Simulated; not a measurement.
# Ta (Im-3m) as a conductor: channels at the Fermi level, part 3 of 3

Is Ta (Im-3m) a good ballistic conductor?

unnamed code; plane-wave DFT, PBE, PAW files; ballistic transport by layer matching (Landauer), zero bias.

So far. Step 5 (Current along the normal of (111)): The ballistic conductance of the lead is 1.7e15 S/m², 0.79 % under the 1.7e15 S/m² of the last finished run, within the error estimates, leads' steps apart, of 3.7 and 2.8 %.

**8. Transmission mesh of span 40 Å**

This rung of the mesh ladder takes 16×16 points.

File input.yaml:

```yaml
crystal:
  lattice:
    - [2.8601008575, 0.0, 0.0]
    - [-0.9533669525, 2.6965289483, 0.0]
    - [0.0, 0.0, 4.6705251426]
  atoms:
    - { symbol: Ta, position: [0.0, 0.0, 0.0] }
    - { symbol: Ta, position: [0.5, 0.5, 0.5] }
hamiltonian:
  xc: pbe
scf:
  occupations: { method: fermi_dirac, width: 0.1 }
kpoints:
  mp_grid: { grid: [15, 15, 9] }
output:
  transmission:
    leads: [[0, 0]]
    kmesh: [16, 16]
    e_range: [-0.27, 0.27]
    de: 0.036
```

Run with:

```sh
$ dft run input.yaml --threads 4 --pin off --max-ram 15360MiB --backend cpu --events-out ev --progress --plain --runs-dir out
```

Numbers of over 12 decimals in the logs are rounded to 6 here.

Output:

```text
[...]
Crystal: 2 atoms, lattice volume = 36.021 Å³
Basis set: ecut = 420 eV, 709 PW (Γ)
Bands: 17, of which v1, the nominal top of the filled ones, is band 13 counted from 1 (12 counted from 0)
Symmetry: 16 space group operations
[...]
k-points: 320 of 2025
[...]
SCF iter   1: F=—  HF=-19864.537704 eV  |F-HF|=—  |Δ(HF+E_count)|=         —  Δρ=2.11e-3  dr2=4.10e-4  ethr=1.77e-3  ⟨swp⟩=5.0  Hψ=23746  notcnv=0
[...]
SCF iter   6: F=-19864.538292 eV  HF=-19864.538292 eV  |F-HF|=5.82e-11  |Δ(HF+E_count)|=   1.48e-8  Δρ=8.53e-7  dr2=1.01e-10  ethr=3.57e-10  ⟨swp⟩=1.0  Hψ=16332  notcnv=0
SCF 1 converged in 6 iterations: F = -19864.538292 eV  dr2 = 1.01e-10
[...]
transmission: 64 of 584 steps passed
transmission: 120 of 584 steps passed
[...]
transmission: 584 of 584 steps passed
SCF converged after 6 iterations
Free energy (F): -19864.538292 eV
[...]
Internal energy: -19864.450738 eV  (E = F + TS)
E sigma→0 (E₀):  -19864.494515 eV
Entropy (-TS):   -0.087554 eV (-43.777 meV/atom)
Fermi energy:    18.656208 eV
[...]
--- Band table (eV; the first three rows and the last of 320) ---
  k-point 0: bands = [... 9 lower, 14.2687, 17.1004, 19.3776, 19.3782, 19.3789, 20.2292, 22.5365, 22.6529]
  k-point 1: bands = [... 9 lower, 14.2624, 17.1545, 19.2870, 19.3529, 19.5144, 19.8869, 22.5025, 22.5928]
  k-point 2: bands = [... 9 lower, 14.1945, 17.3139, 19.0376, 19.1961, 19.2456, 19.9167, 22.1881, 22.5864]
  k-point 319: bands = [... 9 lower, 15.7112, 16.3524, 17.1233, 19.2414, 20.3424, 20.3590, 20.6647, 25.6762]
--- Transmission ---
  basis      : 67 plane waves across, 8 finite elements along
  points     : 73, standing for a mesh of 16 x 16
[...]
crystal 0  : Ta2, at the sites [0, 0], period 4.6705 Å: whole cells are its period
[...]
filled         : 31.3 meV over the level at which it is neutral
    channels       : 1.667969e0 a spin
[...]
slowest decay  : 0.0469 /Å at (-0.3125, 0.1250)
```

Run time: 13 s. Hardware: 4 threads of AMD EPYC 9R45, shared host; peak memory 0.49 GiB.

The run finished with changed settings (output.transmission.kmesh = [16, 16]); it serves as a test.

**9. Transmission mesh of span 130 Å: output.transmission.kmesh = [50, 50]**

This rung of the mesh ladder takes 50×50 points.

input.yaml: that of step 8 with these lines changed.

```diff
@@ -17,3 +17,3 @@
     leads: [[0, 0]]
-    kmesh: [16, 16]
+    kmesh: [50, 50]
     e_range: [-0.27, 0.27]
```

Output:

```text
[...]
Crystal: 2 atoms, lattice volume = 36.021 Å³
Basis set: ecut = 420 eV, 709 PW (Γ)
Bands: 17, of which v1, the nominal top of the filled ones, is band 13 counted from 1 (12 counted from 0)
Symmetry: 16 space group operations
[...]
k-points: 320 of 2025
[...]
SCF iter   1: F=—  HF=-19864.537704 eV  |F-HF|=—  |Δ(HF+E_count)|=         —  Δρ=2.11e-3  dr2=4.10e-4  ethr=1.77e-3  ⟨swp⟩=5.0  Hψ=23746  notcnv=0
[...]
SCF iter   6: F=-19864.538292 eV  HF=-19864.538292 eV  |F-HF|=5.82e-11  |Δ(HF+E_count)|=   1.48e-8  Δρ=8.53e-7  dr2=1.01e-10  ethr=3.57e-10  ⟨swp⟩=1.0  Hψ=16332  notcnv=0
SCF 1 converged in 6 iterations: F = -19864.538292 eV  dr2 = 1.01e-10
[...]
transmission: 528 of 5208 steps passed
transmission: 1048 of 5208 steps passed
[...]
transmission: 5208 of 5208 steps passed
SCF converged after 6 iterations
Free energy (F): -19864.538292 eV
[...]
Internal energy: -19864.450738 eV  (E = F + TS)
E sigma→0 (E₀):  -19864.494515 eV
Entropy (-TS):   -0.087554 eV (-43.777 meV/atom)
Fermi energy:    18.656208 eV
[...]
--- Band table (eV; the first three rows and the last of 320) ---
  k-point 0: bands = [... 9 lower, 14.2687, 17.1004, 19.3776, 19.3782, 19.3789, 20.2292, 22.5365, 22.6529]
  k-point 1: bands = [... 9 lower, 14.2624, 17.1545, 19.2870, 19.3529, 19.5144, 19.8869, 22.5025, 22.5928]
  k-point 2: bands = [... 9 lower, 14.1945, 17.3139, 19.0376, 19.1961, 19.2456, 19.9167, 22.1881, 22.5864]
  k-point 319: bands = [... 9 lower, 15.7112, 16.3524, 17.1233, 19.2414, 20.3424, 20.3590, 20.6647, 25.6762]
--- Transmission ---
  basis      : 67 plane waves across, 8 finite elements along
  points     : 651, standing for a mesh of 50 x 50
[...]
crystal 0  : Ta2, at the sites [0, 0], period 4.6705 Å: whole cells are its period
[...]
filled         : 21.6 meV over the level at which it is neutral
    channels       : 1.686800e0 a spin
[...]
slowest decay  : 0.0184 /Å at (0.2400, 0.0400)
```

It took 1.9 min on 4 threads; peak memory 0.5 GiB; 5.1 min of CPU time.

Numbers from this step:

```yaml
free_energy: -19864.5383 eV
energy_at_zero_smearing: -19864.4945 eV
cell_area: 7.712 Å²
estimated_errors_of_the_lead_s_conductance: 0, 1.5, 1.7 % (band edges, k-mesh, distance from neutral)
lead_conductance_per_cell: 1.724 G₀
```

Per spin. Table of open channels, zone mean, lead by energy, zero at the Fermi level:

| energy (eV) | open channels, zone mean, lead |
| --- | --- |
| -0.270 | 2.09 |
| -0.234 | 2.06 |
| -0.198 | 2.03 |
| -0.162 | 1.94 |
| -0.126 | 1.86 |
| -0.090 | 1.82 |
| -0.054 | 1.80 |
| -0.018 | 1.76 |
| 0.018 | 1.69 |
| 0.054 | 1.64 |
| 0.090 | 1.59 |
| 0.126 | 1.56 |
| 0.162 | 1.53 |
| 0.198 | 1.49 |
| 0.234 | 1.43 |
| 0.270 | 1.39 |

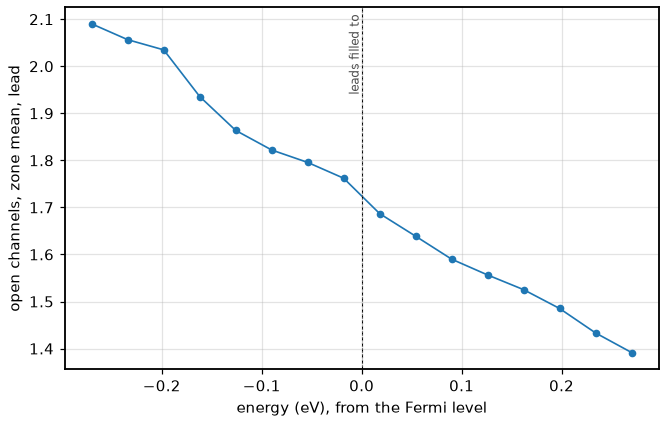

Open channels, zone mean, lead, plotted against energy.

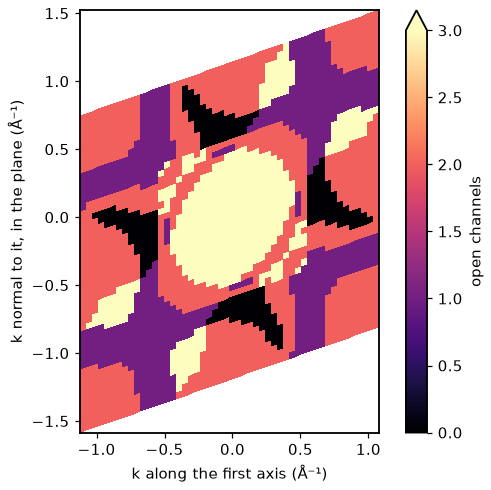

Open channels over k1 and k2. At -0.0180 eV from the Fermi level (the log's summary may quote the solved energy on the other side of it).

K parallel (0, 0); listed up to 1.5 Å⁻¹. Table of Im kz of the slowest decaying states by energy, zero at the Fermi level:

```csv
energy (eV),decay 1 (Å⁻¹),decay 2 (Å⁻¹),decay 3 (Å⁻¹),decay 4 (Å⁻¹)
-0.270,0.105,0.400,0.793,1.19
-0.234,0.0849,0.393,0.785,1.18
-0.198,0.0567,0.386,0.777,1.18
-0.162,0.378,0.768,1.18,-
-0.126,0.371,0.760,1.17,-
-0.090,0.363,0.751,1.17,-
-0.054,0.355,0.742,1.17,-
-0.018,0.347,0.733,1.16,-
0.018,0.338,0.724,1.16,-
0.054,0.330,0.714,1.16,-
0.090,0.321,0.705,1.15,-
0.126,0.312,0.694,1.15,-
0.162,0.302,0.684,1.15,-
0.198,0.292,0.673,1.14,-
0.234,0.282,0.662,1.14,-
0.270,0.272,0.651,1.13,-
```

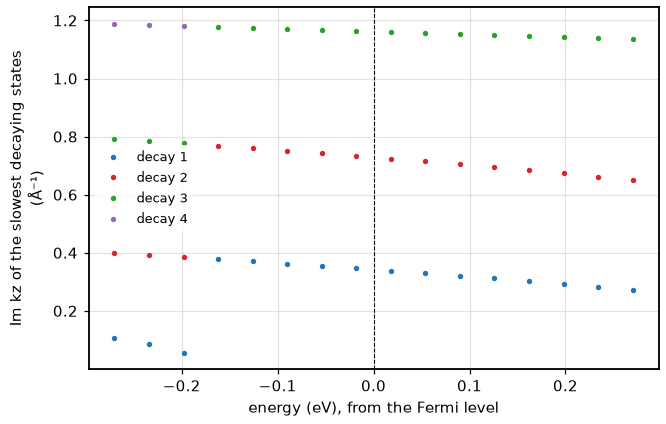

Im kz of the slowest decaying states, plotted against energy.

**10. Conductance against the mesh**

This step: plane-wave DFT, PBE, PAW files; ballistic transport by layer matching (Landauer), zero bias; conductance against the mesh across the current.

The ballistic conductance of the lead by span of the mesh:

```
span of the mesh (Å)  ballistic conductance of the lead (S/m²)
                20.0                                    1.7e15
                40.0                                    1.7e15
                80.0                                    1.7e15
               130.0                                    1.7e15
```

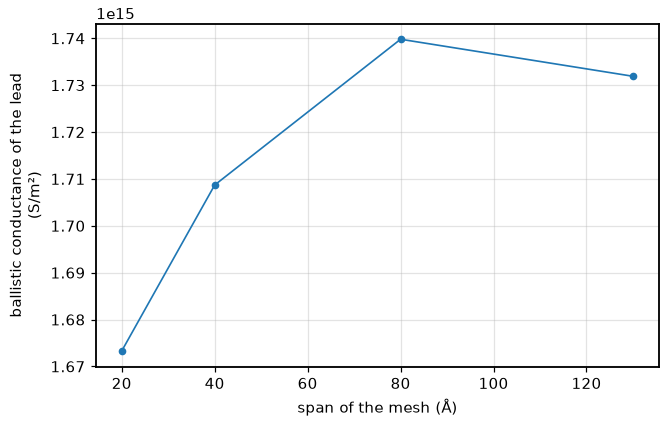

Ballistic conductance of the lead against span of the mesh.

**11. Summary of results**

- Sharvin conductance along the normal of (100): 1.8e15 S/m²
- Sharvin conductance along the normal of (110): 1.7e15 S/m²
- Sharvin conductance along the normal of (111): 1.7e15 S/m²
- DOS at the Fermi level per atom: 1.29 states/eV an atom
- r.m.s. Fermi speed: 6.5e5 m/s
- resistivity × relaxation time: 6.2e-22 Ω m s

What this shows: Ta (Im-3m) conducts ballistically at 1.7 to 1.8×10¹⁵ S/m², above copper's free-electron value, G0 k_F²/4π = 1.14×10¹⁵ S/m² for k_F = 1.36 Å⁻¹. The mean over these directions is 1.8×10¹⁵ S/m²; for a spherical Fermi surface 3/(4 G/A) would give ρλ = 4.3×10⁻¹⁶ Ω m², and narrow wires want a small ρλ. The best direction conducts 3.5 % more than the worst; with an error estimate of up to 3.7 % on each value, that isn't resolved. This Fermi surface has several sheets, so the spherical formula is a guide alone. With the measured resistivity, 13.5 µΩ cm at 300 K (CRC Handbook of Chemistry and Physics, 84th ed., 2003, Electrical Resistivity of Pure Metals), ρτ gives a relaxation time of 4.6 fs and a mean free path near 3.0 nm. A ballistic conductance counts channels; it says nothing of how often electrons scatter. Spin-orbit coupling is left out, which matters for Ta.

[Logs are printed without paths, hosts, clocks, repeated set-up lines and the standing remarks that a program may print on its own settings, such as how far it seeks lower states.]

[Hosts, paths, dates, database ids (printed as entryN), source tags and the programs' standing remarks are cut or masked in the printed files.]
